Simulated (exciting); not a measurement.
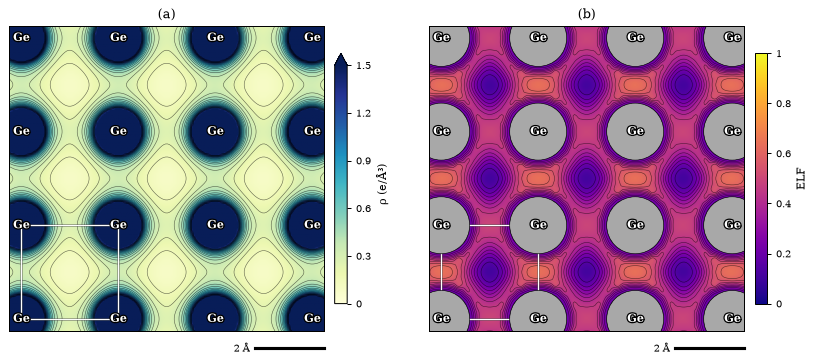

Ge. (a) electron density; (b) ELF on the (010) plane of the conventional cell. Grey discs cover the atomic cores in the ELF map.

Space group Cmmm; a structure from a database of computed crystals, not necessarily the ambient phase.

All numbers below come from Kohn-Sham DFT of a periodic cell, PBEsol, all-electron LAPW+lo, shipped species files in exciting.

The calculation treats all electrons.

```xyz
2
Lattice="2.7943 0.0000 0.0000 0.0000 5.2010 0.0000 0.0000 0.0000 2.6982" Properties=species:S:1:pos:R:3 pbc="T T T"
Ge    0.0000    2.6005    0.0000
Ge    1.3971    0.0000    0.0000
```

**Interpret the plot.**

Atoms in the plane: Ge.
Ge–Ge (2.70 Å): the density is about 0.32 e/Å³ at the midpoint; the ELF peaks at about 0.65 between the atoms.
Ge–Ge (2.79 Å): the density is about 0.26 e/Å³ at the midpoint; the ELF is about 0.50 at the midpoint.
Between the atoms the lowest density in this plane is 0.09 e/Å³.

Timing: the PBEsol single point behind this took 85 s on one thread of Intel Xeon 6975P-C (Granite Rapids). Command: `OMP_NUM_THREADS=1 exciting_smp`. The host was shared, so the time is rough.
